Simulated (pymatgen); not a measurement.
# CsFePH₁₂O₁₀ with part of its P replaced by As

CsFePH₁₂O₁₀, monoclinic, space group C2 (No. 5); a = 10.129 Å, b = 10.189 Å, c = 7.153 Å and β = 134.7° (computed by DFT). Kinematic patterns for Cu Kα₁ radiation (1.5406 Å), with 20 %, 30 % and 40 % of the P atoms replaced at random by As. Each pattern is scaled to its strongest line.

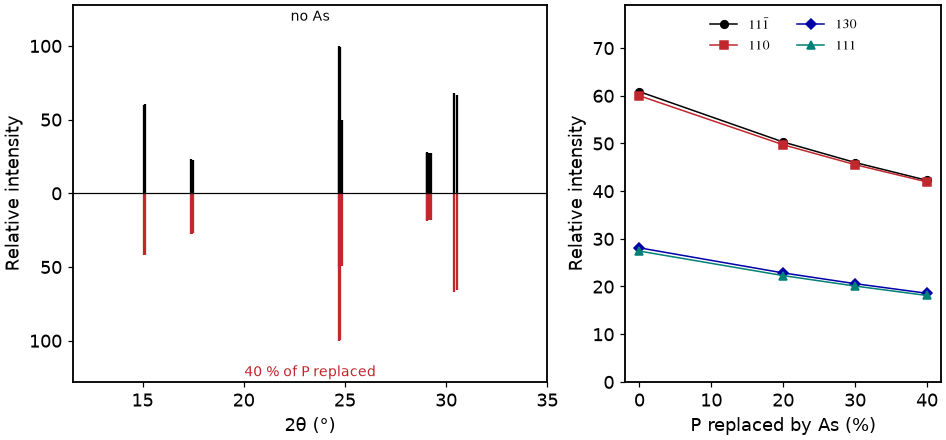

(111̄) at 15.12° changes most, from 61 % of the strongest line to 42 %. As has 33 electrons, P 15, so the site scatters X-rays more strongly, and lines in which it adds to or cancels the other atoms grow or fade. The cell was kept fixed, so the lines stay where they are; in a real solid solution the lattice constants would change too and shift them. Whether CsFePH₁₂O₁₀ takes this structure at room conditions isn't tested here.

Run times and hardware (pymatgen, X-ray powder pattern, CsFePH12O10): 4 runs, 1.2 s each, on 1 thread of Arm Neoverse V2, shared host.
